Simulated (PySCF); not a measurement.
**BiN2⁻ at other levels of theory**

What do other methods print for BiN2⁻?

The runs use PySCF 2.14.0; method and basis as typed in the scripts.

2 further runs of the same task are left out: 2 that didn't finish.

## Step 1: Where the work starts

BiN2⁻: 3 atoms, charge -1, spin multiplicity 1.

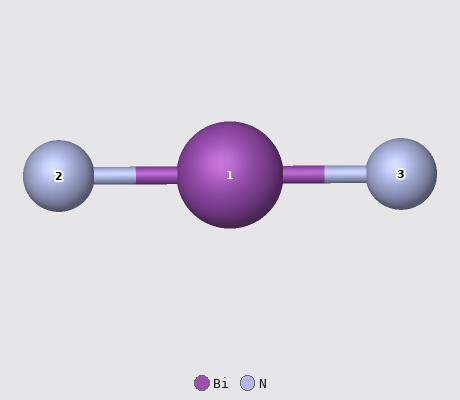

Start geometry, drawn with bismuth purple, nitrogen light blue; atoms are numbered from 1 in the order of the file.

## Step 2: The base run

input.py

```python
from pyscf import gto, dft

mol = gto.M(
    atom='Bi 0 0 0; N 0 0 1.9312; N 0 0 -1.9312',
    basis='crenbl',
    ecp={'Bi': 'crenbl', 'N': 'crenbl'},
    charge=-1,
    spin=0,
    symmetry=True,
    verbose=4,
)
mf = dft.RKS(mol, xc='pbe0')
mf.kernel()
g = mf.nuc_grad_method()
g.grid_response = True
g.kernel()
mf.dip_moment()
print('orbital energies (hartree):', mf.mo_energy[..., max(0, mol.nelec[1]-3):mol.nelec[0]+3].round(4))
```

Started as:

```bash
OMP_NUM_THREADS=1 python input.py
```

What it wrote, shortened:

```text
[lines on the frontier levels of each cycle are left out]
PySCF version 2.14.0

[INPUT] verbose = 4
[INPUT] num. atoms = 3
[INPUT] num. electrons = 26
[INPUT] charge = -1
[INPUT] spin (= nelec alpha-beta = 2S) = 0
[INPUT] symmetry True subgroup None
[INPUT] Mole.unit = angstrom
[INPUT] Symbol           X                Y                Z      unit          X                Y                Z       unit  Magmom
[INPUT]  1 Bi     0.000000000000   0.000000000000   0.000000000000 AA    0.000000000000   0.000000000000   0.000000000000 Bohr   0.0
[INPUT]  2 N      0.000000000000   0.000000000000   1.931200000000 AA    0.000000000000   0.000000000000   3.649439091760 Bohr   0.0
[INPUT]  3 N      0.000000000000   0.000000000000  -1.931200000000 AA    0.000000000000   0.000000000000  -3.649439091760 Bohr   0.0

nuclear repulsion = 44.5273906247411
point group symmetry = Dooh
symmetry origin: [0. 0. 0.]
symmetry axis x: [1. 0. 0.]
symmetry axis y: [0. 1. 0.]
symmetry axis z: [0. 0. 1.]
num. orbitals of irrep A1g = 15
num. orbitals of irrep E1gx = 8
num. orbitals of irrep E1gy = 8
num. orbitals of irrep A1u = 11
num. orbitals of irrep E1uy = 7
num. orbitals of irrep E1ux = 7
num. orbitals of irrep E2gx = 4
num. orbitals of irrep E2gy = 4
number of shells = 26
number of NR pGTOs = 64
number of NR cGTOs = 64
basis = crenbl
ecp = {'Bi': 'crenbl', 'N': 'crenbl'}

******** <class 'pyscf.dft.rks_symm.SymAdaptedRKS'> ********
method = SymAdaptedRKS
initial guess = minao
damping factor = 0
level_shift factor = 0
DIIS = <class 'pyscf.scf.diis.CDIIS'>
diis_start_cycle = 1
diis_space = 8
diis_damp = 0
SCF conv_tol = 1e-09
SCF conv_tol_grad = None
SCF max_cycles = 50
direct_scf = True
direct_scf_tol = 1e-13
XC library pyscf.dft.libxc version 7.0.0
    S. Lehtola, C. Steigemann, M. J.T. Oliveira, and M. A.L. Marques.,  SoftwareX 7, 1–5 (2018)
XC functionals = pbe0
    C. Adamo and V. Barone.,  J. Chem. Phys. 110, 6158 (1999)
    M. Ernzerhof and G. E. Scuseria.,  J. Chem. Phys. 110, 5029 (1999)
radial grids:
    Treutler-Ahlrichs [JCP 102, 346 (1995); DOI:10.1063/1.469408] (M4) radial grids

becke partition: Becke, JCP 88, 2547 (1988); DOI:10.1063/1.454033
pruning grids: <function nwchem_prune>
grids dens level: 3
symmetrized grids: True
atomic radii adjust function: <function treutler_atomic_radii_adjust>
small_rho_cutoff = 0
Freeze 0 electrons in irreps []
    26 free electrons in irreps A1g E1gx E1gy A1u E1uy E1ux E2gx E2gy
Set gradient conv threshold to 3.16228e-05
Initial guess from minao.
tot grids = 51248
init E= -79.4475075258379
cycle= 1 E= -90.5500716883179  delta_E= -11.1  |g|= 2.08  |ddm|= 4.18
cycle= 2 E= -89.8791358141477  delta_E= 0.671  |g|=  2.5  |ddm|= 6.01
cycle= 3 E= -91.1089687701261  delta_E= -1.23  |g|= 1.14  |ddm|= 3.34
cycle= 4 E= -91.4751224352773  delta_E= -0.366  |g|= 0.25  |ddm|= 1.08
cycle= 5 E= -91.4926357940606  delta_E= -0.0175  |g|= 0.0126  |ddm|= 0.212
cycle= 6 E= -91.49268907345  delta_E= -5.33e-05  |g|= 0.00575  |ddm|= 0.0429
cycle= 7 E= -91.4927001841937  delta_E= -1.11e-05  |g|= 0.000147  |ddm|= 0.00869
cycle= 8 E= -91.4927001907885  delta_E= -6.59e-09  |g|= 1.51e-05  |ddm|= 0.000557
cycle= 9 E= -91.4927001908855  delta_E= -9.7e-11  |g|= 2.92e-06  |ddm|= 3.96e-05
Extra cycle  E= -91.4927001908764  delta_E= 9.12e-12  |g|= 6.47e-06  |ddm|= 7.17e-06
converged SCF energy = -91.4927001908764

******** <class 'pyscf.grad.rks.Gradients'> for <class 'pyscf.dft.rks_symm.SymAdaptedRKS'> ********
unit = Eh/Bohr
grid_response = True
--------------- SymAdaptedRKS gradients ---------------
         x                y                z
0 Bi     0.0000000000     0.0000000000     0.0000000000
1 N     0.0000000000     0.0000000000    -0.1013390755
2 N     0.0000000000     0.0000000000     0.1013390755
----------------------------------------------

WARN: System has nonzero charge -1; the dipole moment is origin-dependent.
Location of origin: [0. 0. 0.]

Dipole moment(X, Y, Z, Debye):  0.00000,  0.00000,  0.00000
orbital energies (hartree): [-0.088  -0.0394 -0.0394  0.1133  0.1485  0.1485]
```

It took 5.6 s on 1 thread of Arm Neoverse N1, shared host; peak memory 0.33 GiB.

In short: E(SCF) = -91.492700 Eh, 9 cycles.

The dipole of an ion depends on the origin.

## Step 3: Population analysis

Run 1 changes step after the SCF: gradient → analyze.

Changes to input.py since step 2:

```diff
@@ -13,5 +13,3 @@
 mf.kernel()
-g = mf.nuc_grad_method()
-g.grid_response = True
-g.kernel()
+mf.mulliken_pop()
 mf.dip_moment()
```

Started as:

```bash
OMP_NUM_THREADS=1 python input.py
```

What it wrote:

```text
[... 67 set-up lines left out, the same as in an earlier log ...]
init E= -79.4475075258379
HOMO (E1gy) = -0.603360469575585  LUMO (A1g) = -0.542525264656605  gap/eV = 1.65541
cycle= 1 E= -90.5500716883179  delta_E= -11.1  |g|= 2.08  |ddm|= 4.18
HOMO (E1ux) = -0.0439328970793408  LUMO (A1g) = 0.228865111678936  gap/eV = 7.42321
cycle= 2 E= -89.8791358141477  delta_E= 0.671  |g|=  2.5  |ddm|= 6.01
HOMO (E1gy) = 0.0904135764810281  LUMO (A1g) = 0.229032714634272  gap/eV = 3.77202
cycle= 3 E= -91.1089687701261  delta_E= -1.23  |g|= 1.14  |ddm|= 3.34
HOMO (E1gy) = -0.0574436006083506  LUMO (A1g) = 0.0920694123817354  gap/eV = 4.06846
cycle= 4 E= -91.4751224352773  delta_E= -0.366  |g|= 0.25  |ddm|= 1.08
HOMO (E1gy) = -0.0423295456447645  LUMO (A1g) = 0.109372096253197  gap/eV = 4.12801
cycle= 5 E= -91.4926357940606  delta_E= -0.0175  |g|= 0.0126  |ddm|= 0.212
HOMO (E1gy) = -0.0391984362060865  LUMO (A1g) = 0.113642890989321  gap/eV = 4.15902
cycle= 6 E= -91.49268907345  delta_E= -5.33e-05  |g|= 0.00575  |ddm|= 0.0429
HOMO (E1gy) = -0.0393270359222035  LUMO (A1g) = 0.113350909253963  gap/eV = 4.15458
cycle= 7 E= -91.4927001841937  delta_E= -1.11e-05  |g|= 0.000147  |ddm|= 0.00869
HOMO (E1gy) = -0.0393505298619331  LUMO (A1g) = 0.113319702145486  gap/eV = 4.15437
cycle= 8 E= -91.4927001907885  delta_E= -6.59e-09  |g|= 1.51e-05  |ddm|= 0.000557
HOMO (E1gy) = -0.0393525404156968  LUMO (A1g) = 0.113317366719129  gap/eV = 4.15436
cycle= 9 E= -91.4927001908855  delta_E= -9.7e-11  |g|= 2.92e-06  |ddm|= 3.96e-05
HOMO (E1gy) = -0.0393513642750972  LUMO (A1g) = 0.113318467687091  gap/eV = 4.15436
Extra cycle  E= -91.4927001908764  delta_E= 9.12e-12  |g|= 6.47e-06  |ddm|= 7.17e-06
converged SCF energy = -91.4927001908764
 ** Mulliken pop  **
pop of  0 Bi 6s          -0.58731
pop of  0 Bi 7s           1.33503
pop of  0 Bi 8s           1.06316
pop of  0 Bi 6px         -0.03456
pop of  0 Bi 6py         -0.03456
pop of  0 Bi 6pz         -0.05545
pop of  0 Bi 7px          0.46985
pop of  0 Bi 7py          0.46985
pop of  0 Bi 7pz          0.71113
pop of  0 Bi 8px          0.53768
pop of  0 Bi 8py          0.53768
pop of  0 Bi 8pz          0.11558
pop of  0 Bi 5dxy         1.10905
pop of  0 Bi 5dyz         1.12812
pop of  0 Bi 5dz^2        1.09820
pop of  0 Bi 5dxz         1.12812
pop of  0 Bi 5dx2-y2      1.10905
pop of  0 Bi 6dxy         0.79937
pop of  0 Bi 6dyz         0.79045
pop of  0 Bi 6dz^2        0.79083
pop of  0 Bi 6dxz         0.79045
pop of  0 Bi 6dx2-y2      0.79937
pop of  0 Bi 7dxy         0.09131
pop of  0 Bi 7dyz         0.17071
pop of  0 Bi 7dz^2        0.15341
pop of  0 Bi 7dxz         0.17071
pop of  0 Bi 7dx2-y2      0.09131
pop of  0 Bi 8dxy         0.00026
pop of  0 Bi 8dyz         0.20163
pop of  0 Bi 8dz^2        0.03834
pop of  0 Bi 8dxz         0.20163
pop of  0 Bi 8dx2-y2      0.00026
pop of  1 N 2s           -0.05963
pop of  1 N 3s            0.96439
pop of  1 N 4s            0.38827
pop of  1 N 5s            0.51471
pop of  1 N 2px           0.02032
pop of  1 N 2py           0.02032
pop of  1 N 2pz           0.01309
pop of  1 N 3px           0.22433
pop of  1 N 3py           0.22433
pop of  1 N 3pz           0.15168
pop of  1 N 4px           0.59439
pop of  1 N 4py           0.59439
pop of  1 N 4pz           0.41502
pop of  1 N 5px           0.52902
pop of  1 N 5py           0.52902
pop of  1 N 5pz           0.28102
pop of  2 N 2s           -0.05963
pop of  2 N 3s            0.96439
pop of  2 N 4s            0.38827
pop of  2 N 5s            0.51471
pop of  2 N 2px           0.02032
pop of  2 N 2py           0.02032
pop of  2 N 2pz           0.01309
pop of  2 N 3px           0.22433
pop of  2 N 3py           0.22433
pop of  2 N 3pz           0.15168
pop of  2 N 4px           0.59439
pop of  2 N 4py           0.59439
pop of  2 N 4pz           0.41502
pop of  2 N 5px           0.52902
pop of  2 N 5py           0.52902
pop of  2 N 5pz           0.28102
 ** Mulliken atomic charges  **
charge of    0Bi =     -0.19068
charge of    1N =     -0.40466
charge of    2N =     -0.40466

WARN: System has nonzero charge -1; the dipole moment is origin-dependent.
Location of origin: [0. 0. 0.]

Dipole moment(X, Y, Z, Debye):  0.00000,  0.00000,  0.00000
orbital energies (hartree): [-0.088  -0.0394 -0.0394  0.1133  0.1485  0.1485]
```

It took 3.6 s on 1 thread of Arm Neoverse N1, shared host.

Outcome: E(SCF) = -91.492700 Eh (no change), 9 cycles.

## Step 4: Bhandhlyp

Run 2 changes functional: pbe0 → bhandhlyp.

Changes to input.py since step 2:

```diff
@@ -11,3 +11,3 @@
 )
-mf = dft.RKS(mol, xc='pbe0')
+mf = dft.RKS(mol, xc='bhandhlyp')
 mf.kernel()
```

Started as:

```bash
OMP_NUM_THREADS=1 python input.py
```

What it wrote, shortened:

```text
[lines on the frontier levels of each cycle are left out]
[... 50 set-up lines left out, the same as in an earlier log ...]
XC functionals = bhandhlyp
    A. D. Becke.,  J. Chem. Phys. 98, 1372 (1993)
    Defined through Gaussian implementation.
[... 14 set-up lines left out, the same as in an earlier log ...]
init E= -78.8147644323473
cycle= 1 E= -90.2511761039429  delta_E= -11.4  |g|= 1.86  |ddm|= 4.08
cycle= 2 E= -90.149530941472  delta_E= 0.102  |g|= 1.87  |ddm|= 4.94
cycle= 3 E= -90.8488007604325  delta_E= -0.699  |g|= 0.734  |ddm|= 2.46
cycle= 4 E= -90.9938663685766  delta_E= -0.145  |g|= 0.108  |ddm|= 0.632
cycle= 5 E= -90.9969832387711  delta_E= -0.00312  |g|= 0.00561  |ddm|= 0.12
cycle= 6 E= -90.9969985579554  delta_E= -1.53e-05  |g|= 0.00292  |ddm|= 0.0121
cycle= 7 E= -90.997001458343  delta_E= -2.9e-06  |g|= 0.000276  |ddm|= 0.00625
cycle= 8 E= -90.9970014994604  delta_E= -4.11e-08  |g|= 1.89e-05  |ddm|= 0.000867
cycle= 9 E= -90.997001499666  delta_E= -2.06e-10  |g|= 2.61e-06  |ddm|= 7.81e-05
Extra cycle  E= -90.9970014996652  delta_E= 7.67e-13  |g|= 3.36e-06  |ddm|= 7.33e-06
converged SCF energy = -90.9970014996652

******** <class 'pyscf.grad.rks.Gradients'> for <class 'pyscf.dft.rks_symm.SymAdaptedRKS'> ********
unit = Eh/Bohr
grid_response = True
--------------- SymAdaptedRKS gradients ---------------
         x                y                z
0 Bi     0.0000000000     0.0000000000     0.0000000000
1 N     0.0000000000     0.0000000000    -0.0937148187
2 N     0.0000000000     0.0000000000     0.0937148187
----------------------------------------------

WARN: System has nonzero charge -1; the dipole moment is origin-dependent.
Location of origin: [0. 0. 0.]

Dipole moment(X, Y, Z, Debye):  0.00000,  0.00000, -0.00000
orbital energies (hartree): [-0.1167 -0.0736 -0.0736  0.1577  0.1742  0.1742]
```

Run time: 5.5 s. Hardware: 1 thread of Arm Neoverse N1, shared host; peak memory 0.33 GiB.

Outcome: E(SCF) = -90.997001 Eh, 9 cycles.

## Step 5: X3lyp

Run 3 changes functional: pbe0 → x3lyp.

Changes to input.py since step 2:

```diff
@@ -11,3 +11,3 @@
 )
-mf = dft.RKS(mol, xc='pbe0')
+mf = dft.RKS(mol, xc='x3lyp')
 mf.kernel()
```

Started as:

```bash
OMP_NUM_THREADS=1 python input.py
```

What it wrote, shortened:

```text
[lines on the frontier levels of each cycle are left out]
[... 50 set-up lines left out, the same as in an earlier log ...]
XC functionals = x3lyp
    X. Xu and W. A. Goddard.,  Proc. Natl. Acad. Sci. U. S. A. 101, 2673 (2004)
[... 14 set-up lines left out, the same as in an earlier log ...]
init E= -79.4884958080798
cycle= 1 E= -90.5707128772962  delta_E= -11.1  |g|= 2.11  |ddm|= 4.16
cycle= 2 E= -89.8699300641161  delta_E= 0.701  |g|= 2.52  |ddm|= 6.12
cycle= 3 E= -91.0386655227353  delta_E= -1.17  |g|= 1.26  |ddm|= 3.49
cycle= 4 E= -91.5017962229057  delta_E= -0.463  |g|= 0.265  |ddm|= 1.25
cycle= 5 E= -91.5212908818424  delta_E= -0.0195  |g|= 0.0151  |ddm|= 0.21
cycle= 6 E= -91.521344423742  delta_E= -5.35e-05  |g|= 0.00911  |ddm|= 0.0456
cycle= 7 E= -91.5213718579663  delta_E= -2.74e-05  |g|= 0.000325  |ddm|= 0.0133
cycle= 8 E= -91.5213718847348  delta_E= -2.68e-08  |g|= 4.79e-05  |ddm|= 0.00068
cycle= 9 E= -91.5213718853534  delta_E= -6.19e-10  |g|= 9.94e-06  |ddm|= 5.61e-05
Extra cycle  E= -91.5213718851824  delta_E= 1.71e-10  |g|= 2.71e-05  |ddm|= 2.72e-05
converged SCF energy = -91.5213718851824

******** <class 'pyscf.grad.rks.Gradients'> for <class 'pyscf.dft.rks_symm.SymAdaptedRKS'> ********
unit = Eh/Bohr
grid_response = True
--------------- SymAdaptedRKS gradients ---------------
         x                y                z
0 Bi     0.0000000000     0.0000000000     0.0000000000
1 N     0.0000000000     0.0000000000    -0.1133892005
2 N     0.0000000000     0.0000000000     0.1133892005
----------------------------------------------

WARN: System has nonzero charge -1; the dipole moment is origin-dependent.
Location of origin: [0. 0. 0.]

Dipole moment(X, Y, Z, Debye):  0.00000,  0.00000,  0.00000
orbital energies (hartree): [-0.0763 -0.0319 -0.0319  0.1126  0.1468  0.1468]
```

Run time: 5.7 s. Hardware: 1 thread of Arm Neoverse N1, shared host; peak memory 0.33 GiB.

This run: E(SCF) = -91.521372 Eh, 9 cycles.

## Step 6: Stability test

Run 4 changes step after the SCF: gradient → stability; point-group symmetry: on → off.

Changes to input.py since step 2:

```diff
@@ -8,3 +8,2 @@
     spin=0,
-    symmetry=True,
     verbose=4,
@@ -13,5 +12,3 @@
 mf.kernel()
-g = mf.nuc_grad_method()
-g.grid_response = True
-g.kernel()
+mf.stability(internal=True, external=True)
 mf.dip_moment()
```

Started as:

```bash
OMP_NUM_THREADS=1 python input.py
```

What it wrote, shortened:

```text
[lines on the frontier levels of each cycle are left out]
[... 7 set-up lines left out, the same as in an earlier log ...]
[INPUT] symmetry False subgroup None
[... 13 set-up lines left out, the same as in an earlier log ...]
******** <class 'pyscf.dft.rks.RKS'> ********
method = RKS
[... 23 set-up lines left out, the same as in an earlier log ...]
symmetrized grids: False
[... 5 set-up lines left out, the same as in an earlier log ...]
init E= -79.4475075258379
cycle= 1 E= -90.5500713423781  delta_E= -11.1  |g|= 2.08  |ddm|= 4.18
cycle= 2 E= -89.8791357157178  delta_E= 0.671  |g|=  2.5  |ddm|= 6.01
cycle= 3 E= -91.1089683482994  delta_E= -1.23  |g|= 1.14  |ddm|= 3.34
cycle= 4 E= -91.4751224281355  delta_E= -0.366  |g|= 0.25  |ddm|= 1.08
cycle= 5 E= -91.4926357922112  delta_E= -0.0175  |g|= 0.0126  |ddm|= 0.212
cycle= 6 E= -91.4926890739955  delta_E= -5.33e-05  |g|= 0.00575  |ddm|= 0.0429
cycle= 7 E= -91.4927001842152  delta_E= -1.11e-05  |g|= 0.000147  |ddm|= 0.00869
cycle= 8 E= -91.4927001907895  delta_E= -6.57e-09  |g|= 1.49e-05  |ddm|= 0.000557
cycle= 9 E= -91.4927001908853  delta_E= -9.58e-11  |g|= 2.64e-06  |ddm|= 3.95e-05
Extra cycle  E= -91.4927001908776  delta_E= 7.67e-12  |g|= 6.2e-06  |ddm|= 7.17e-06
converged SCF energy = -91.4927001908776
rhf_internal: lowest eigs of H = [0.3621385  0.36213977 0.47538588]
<class 'pyscf.dft.rks.RKS'> wavefunction is stable in the internal stability analysis
rhf_real2complex: lowest eigs of H = [0.06758295 0.06758358 0.09587896]
<class 'pyscf.dft.rks.RKS'> wavefunction is stable in the real -> complex stability analysis
rhf_external: lowest eigs of H = [0.00331529 0.01625903 0.01627315]
<class 'pyscf.dft.rks.RKS'> wavefunction is stable in the RHF/RKS -> UHF/UKS stability analysis

WARN: System has nonzero charge -1; the dipole moment is origin-dependent.
Location of origin: [0. 0. 0.]

Dipole moment(X, Y, Z, Debye): -0.00000,  0.00000,  0.00000
orbital energies (hartree): [-0.088  -0.0394 -0.0394  0.1133  0.1485  0.1485]
```

Run time: 23 s. Hardware: 1 thread of Arm Neoverse N1, shared host.

This run: E(SCF) = -91.492700 Eh (no change), 9 cycles, internal stable; real -> complex stable; RHF/RKS -> UHF/UKS stable.

## Step 7: Comparison

```csv
run,E(SCF) (hartree),from base (eV),cycles,gap (eV),after the SCF
base,-91.492700,0,9,4.16,n/a
population analysis,-91.492700,0.0000,9,4.16,n/a
bhandhlyp,-90.997001,not comparable,9,6.29,n/a
x3lyp,-91.521372,not comparable,9,3.93,n/a
stability test,-91.492700,0.0000,9,4.16,stable
```

Wall time on 1 thread of Arm Neoverse N1, shared host, start-up included: base 5.6 s; population analysis 3.6 s; bhandhlyp 5.5 s; x3lyp 5.7 s; stability test 23 s.

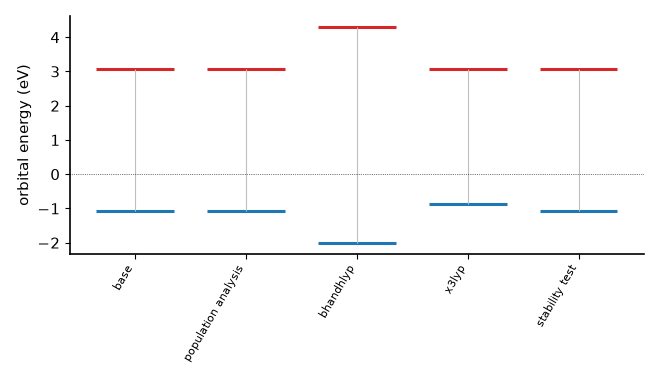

Frontier levels by run: filled blue, empty red.

What this shows: The gap between the frontier levels is 3.9 eV with x3lyp (22 % exact exchange) and 6.3 eV with bhandhlyp (50 %): exact exchange opens it. Total energies of different functionals can't be compared with each other; differences within one functional can. The dearest run is “stability test”, at 23 s against 5.6 s.
